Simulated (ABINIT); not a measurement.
System: Ti₂Ag, space group I4/mmm (No. 139).

Input file:
```
# Datasets: one volume each
ndtset 7
getwfk -1
scalecart1 3*0.9795861087
scalecart2 3*0.9864848297
scalecart3 3*0.9932883884
scalecart4 3*1.0000000000
scalecart5 3*1.0066227096
scalecart6 3*1.0131594038
scalecart7 3*1.0196128224

# Pseudopotentials
pp_dirpath "./"
pseudos "Ag.GGA_PBE-JTH.xml, Ti.GGA_PBE-JTH.xml"

# Structure
acell 6.2680718788 6.2680718788 6.2680718788 Angstrom
rprim
    -0.2349469101     0.2349469101     0.9431860362
     0.2349469101    -0.2349469101     0.9431860362
     0.2349469101     0.2349469101    -0.9431860362
ntypat 2
znucl 47 22
natom 3
typat 1 2 2
xred
     0.0000000000     0.0000000000     0.0000000000
     0.6715106200     0.6715106200     0.0000000000
     0.3284893800     0.3284893800     0.0000000000

# Plane-wave basis
ecut 17.0
pawecutdg 34.0
pawxcdev 0

# k points
kptopt 1
ngkpt 13 13 13
nshiftk 1
shiftk 0.0 0.0 0.0

# Exchange and correlation
ixc -116133

# Bands and occupations
nband 22
occopt 3
tsmear 0.05 eV

# SCF cycle
nstep 100
tolvrs 1.0e-9

# Output
iomode 3
prtwf 1
prtden 0
prteig 0
prtebands 0
enunit 2
```

Run as:
```bash
abinit run.abi > log 2>&1
```

Computed with ABINIT 10.8.3: plane-wave DFT, no spin polarisation; energies at scaled volumes of the given cell, shape and fractions fixed, counted from the fit's minimum, third-order Birch-Murnaghan fit. Level: PBEsol.

- k mesh: 13×13×13
- occupations: Fermi–Dirac
- smearing width: 0.05 eV
- potentials: JTH PAW PBE v2.0
- wave cutoff: 462.6 eV
- program settings: ecut fine grid 925.187 eV

Describe the result: the energy and pressure against volume. The volume takes the values 16.07, 16.41, 16.75, 17.10, 17.44, 17.78, 18.12 Å³/atom.

A third-order Birch–Murnaghan fit gives V0 = 16.65 Å³/atom, B0 = 127 GPa and B′ = 4.4. The energy is 8.50 meV/atom at volume 16.07 Å³/atom and 44.19 meV/atom at 18.12 Å³/atom; the lowest computed point is at volume 16.75 Å³/atom (0.26 meV/atom), and no other minimum shows. The pressure falls from 4.77 GPa at volume 16.07 Å³/atom to −8.99 GPa at 18.12 Å³/atom, and changes sign near 16.65 Å³/atom.

```
volume (Å³/atom)  energy (meV/atom)  pressure (GPa)
           16.07               8.50            4.77
           16.41               1.38            1.82
           16.75               0.26           -0.84
           17.10               4.50           -3.22
           17.44              13.57           -5.35
           17.78              26.95           -7.27
           18.12              44.19           -8.99
```

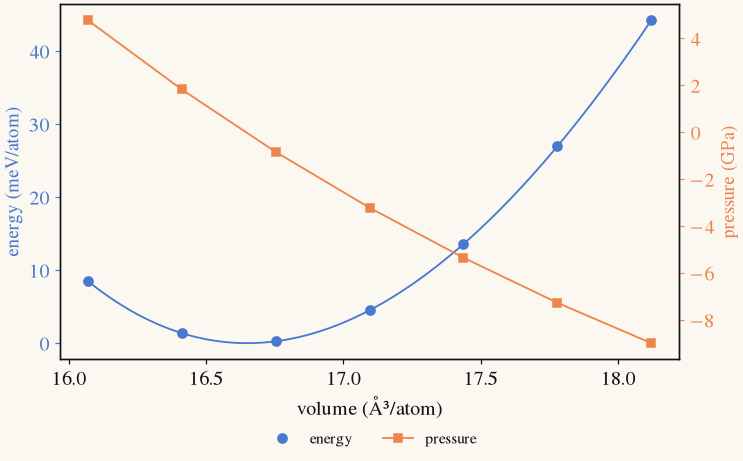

Keep in mind: pressures at fixed basis lie under the slope of the energies; shape and atomic fractions are frozen while scaling, which makes layered, chain and framework solids too stiff.

Timing: the PBEsol equation of state behind this (3 atoms in its input) took 34 min of wall time on one thread of Intel Xeon 6975P-C (Granite Rapids). The host was shared with other jobs.
